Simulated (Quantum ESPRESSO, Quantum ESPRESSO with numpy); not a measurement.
# What limits the mobility in SrO, part 2 of 2

Estimate the carrier mobilities of SrO from masses, dielectric constants, phonons and deformation potentials. The cell was relaxed beforehand at this level; its volume lies 6.1 % under that of the starting entry.

Quantum ESPRESSO 7.5; DFT LDA, scalar-relativistic, plane waves, PseudoDojo norm-conserving pseudopotentials.

So far. Step 3 (Effective masses): The refined gap is 2.654 eV, within a few meV of the value on the ground-state mesh. Step 4 (Deformation potentials): One per cent more volume, by uniform scaling, moves the gap of 2.65 eV by -30 meV.

## Step 9: Models fed with these numbers

The masses and dielectric data now enter closed formulas: Feynman's polaron for polar coupling, and, with the potentials and the stiffness, relaxation times for acoustic, polar and impurity scattering.

This step: DFT LDA, scalar-relativistic, plane waves, PseudoDojo norm-conserving pseudopotentials (Quantum ESPRESSO with numpy post-processing).

This step gave:

```yaml
electron_hydrogenic_level: 56.1 meV, effective-mass donor or acceptor, conductivity mass and static constant
electron_bohr_radius: 13.2 Å
```

Parabolic valleys; elastic rates added, polar scattering with in-scattering (Rode's ladder). Electrons at 300 K, model:

| n = N_ionised (cm^-3) | mobility (cm²/Vs) | \|S\| (uV/K) | conductivity (S/cm) | power factor (uW/cm K²) |
| --- | --- | --- | --- | --- |
| 1.00e15 | 118 | 915 | 0.0189 | 0.0158 |
| 1.00e16 | 116 | 717 | 0.186 | 0.0959 |
| 1.00e17 | 108 | 522 | 1.74 | 0.473 |
| 1.00e18 | 85.2 | 332 | 13.7 | 1.5 |
| 1.00e19 | 56.2 | 156 | 90.1 | 2.19 |
| 1.00e20 | 51.7 | 52 | 829 | 2.2 |

Isotropic Froehlich model, one effective LO mode; binding, v, w, mass and radius near 0 K, while the mobility takes v and w at 300 K. Polarons, by row:

| carrier | Froehlich alpha | alpha hw (meV) | Feynman binding energy (meV) | v | w | model mass v²/w² (band masses) | radius (Å) | Hellwarth mobility at 300 K (cm²/Vs) |
| --- | --- | --- | --- | --- | --- | --- | --- | --- |
| electron | 1.8 | 106 | 109 | 3.17 | 2.7 | 1.38 | 23.9 | 42.8 |
| hole | 3.74 | 220 | 234 | 3.56 | 2.36 | 2.28 | 7.58 | 5.8 |

300 K, model. Table of mobility, electron, mobility by carriers:

| carriers (cm^-3) | mobility, electron, mobility (cm²/Vs) |
| --- | --- |
| 1.0e15 | 118 |
| 1.0e16 | 116 |
| 1.0e17 | 108 |
| 1.0e18 | 85.2 |
| 1.0e19 | 56.2 |
| 1.0e20 | 51.7 |

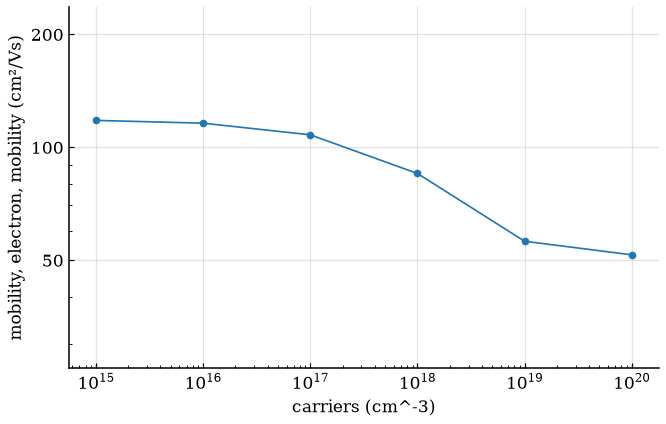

Mobility, electron, mobility, plotted against carriers.

Models at n = N_ionised = 1e16 cm^-3; no intervalley or optical deformation scattering. The electron mobility by temperature; values in cm²/Vs:

| temperature (K) | Hellwarth polaron | acoustic | polar optical | impurity | total |
| --- | --- | --- | --- | --- | --- |
| 100 | 1750 | 2.1e5 | 15100 | 9440 | 4840 |
| 150 | 255 | 1.1e5 | 1510 | 15000 | 1240 |
| 200 | 102 | 73800 | 444 | 21100 | 416 |
| 300 | 42.8 | 40200 | 118 | 34600 | 116 |
| 400 | 28.3 | 26100 | 59.3 | 49500 | 58.8 |
| 500 | 22.1 | 18700 | 39.3 | 65500 | 39.1 |
| 700 | 16.7 | 11300 | 25.2 | 1.0e5 | 25.1 |

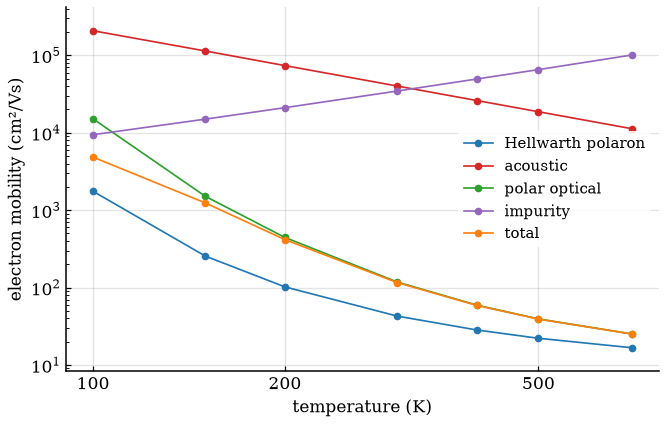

Electron mobility against temperature.

Models at n = N_ionised = 1e16 cm^-3; no intervalley or optical deformation scattering. Hole mobility, Hellwarth polaron against temperature:

| temperature (K) | hole mobility, Hellwarth polaron (cm²/Vs) |
| --- | --- |
| 100 | 240 |
| 150 | 34.8 |
| 200 | 13.8 |
| 300 | 5.8 |
| 400 | 3.92 |
| 500 | 3.16 |
| 700 | 2.52 |

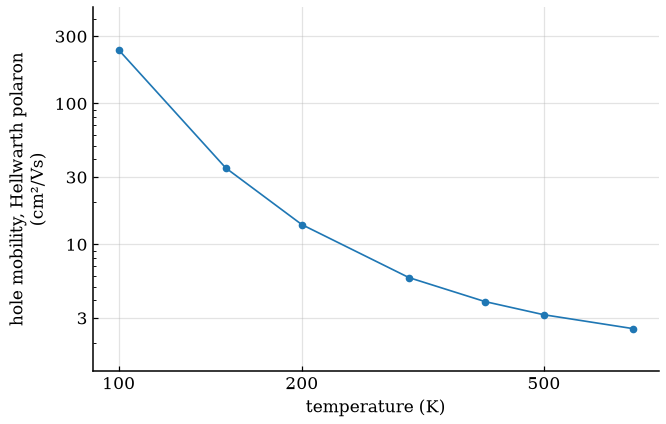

Hole mobility, Hellwarth polaron, plotted against temperature.

Formulas: α = (e²/4πε₀ħ)(1/ε∞ − 1/ε₀)√(m/2ħω) with the density-of-states mass of one valley; Feynman's variational v and w at temperature (Ōsaka), with Hellwarth's mobility on the conductivity mass; acoustic rate ∝ D² kT g(E)/C; Brooks–Herring impurities; elastic rates added at each energy, and the polar term solved with its in-scattering on Rode's ladder of energies E ± ħω; hydrogenic level 13.6 eV · m/ε₀² on the conductivity mass. The relaxation-time rows were computed again from the same inputs, since a first pass had left out the in-scattering and read low.

The models took:

| Property | Result |
| --- | --- |
| masses from | DFT LDA, scalar-relativistic, plane waves, PseudoDojo norm-conserving pseudopotentials  |
| coupling from | DFT LDA, scalar-relativistic, plane waves, PseudoDojo norm-conserving pseudopotentials  |
| ε∞ | 3.425  |
| ε static | 9.719  |
| LO energy | 58.79 meV, effective (Hellwarth-Biaggio B) |
| longitudinal modulus | 134.3 GPa |
| potential reference | deepest semicore band  |
| electron DOS mass | 0.393 m_e, one valley and band |
| electron conductivity mass | 0.389 m_e |
| electron valleys or bands | 1  |
| electron deformation potential | 1.46 eV (0.5 at least) |
| hole DOS mass | 1.69 m_e, one valley and band |
| hole conductivity mass | 0.815 m_e |
| hole valleys or bands | 1  |

## Step 10: What came out

| Quantity | Value |
| --- | --- |
| electron polaron | α = 1.8, binding 109 meV, Hellwarth mobility (polar modes) 42.8 cm²/Vs at 300 K |
| hole polaron | α = 3.74, binding 234 meV, Hellwarth mobility (polar modes) 5.8 cm²/Vs at 300 K |
| electron mobility, model, 300 K, 1e17 cm⁻³ | 108 cm²/Vs |
| electron hydrogenic level | 56.1 meV, effective-mass donor or acceptor, conductivity mass and static constant |
| electron bohr radius | 13.2 Å |

What this shows: The relaxation-time mobilities include in-scattering, computed again from the inputs after a first pass without it. Both carriers couple with intermediate strength, and form large polarons of raised mass. No relaxation-time mobility is given for the hole: its polar coupling is too strong for a scattering picture. The continuum model cannot tell whether a carrier traps itself on a few atoms, as holes do in many halides and oxides. Two models stand side by side: the polaron model dresses the carrier and counts polar modes alone, while the relaxation-time model keeps the bare mass and adds acoustic and impurity scattering, so their mobilities need not agree. Hellwarth's formula also reads low where kT is well under the phonon energy, by about 3kT/2ħω. For electrons at 300 K and 1e16 cm⁻³ the polar optical scattering limits the model's mobility. The pressure coefficient in the table follows from the strain along each axis, since pressure strains this cell unevenly. The masses differ strongly by direction, which one averaged mobility hides. These are closed-form models on parabolic, isotropic bands, good for trends. They leave out intervalley, optical deformation and piezoelectric scattering, so where polar coupling is weak the mobilities can be several times too high, for holes up to ten times. Semilocal functionals usually give gaps that are too small, and light masses that are too light along with them. Spin–orbit coupling is left out, which can shift and split bands of the heavier elements. Below cubic symmetry pressure strains the axes unequally, so the pressure coefficient is built from the potentials along the axes and differs from −a/B.

Measured cost of this study's runs, whether or not they are used above (LDA, SrO, 4 atoms, cutoff 84 Ry), on shared hosts:

| program | run | k-mesh | hardware | runs | wall time |
| --- | --- | --- | --- | --- | --- |
| Quantum ESPRESSO's pw.x | SCF | 6×6×6 | 4 MPI ranks of Arm Neoverse V2 | 1 | 20 s |
| Quantum ESPRESSO's pw.x | bands at fixed density | – | 4 MPI ranks of Arm Neoverse V2 | 1 | 88 s |
| Quantum ESPRESSO's ph.x | phonons by linear response | 6×6×6 | 4 MPI ranks of Arm Neoverse V2 | 1 | 7.8 min |
| Quantum ESPRESSO's dynmat.x | zone-centre modes, IR and Raman | 6×6×6 | 1 thread of Arm Neoverse V2 | 3 | 0.47 s each |

Each time is that of one step. Some steps read the files of earlier runs, which need not all be listed here.

[Launcher and loader lines and one remark on files are left out of these logs.]

[Logs are printed without paths, hosts, clocks, repeated set-up lines and the standing remarks that a program may print on its own settings, such as how far it seeks lower states.]

[Hosts, paths, dates, database ids (printed as entryN), source tags and the programs' standing remarks are cut or masked in the printed files.]
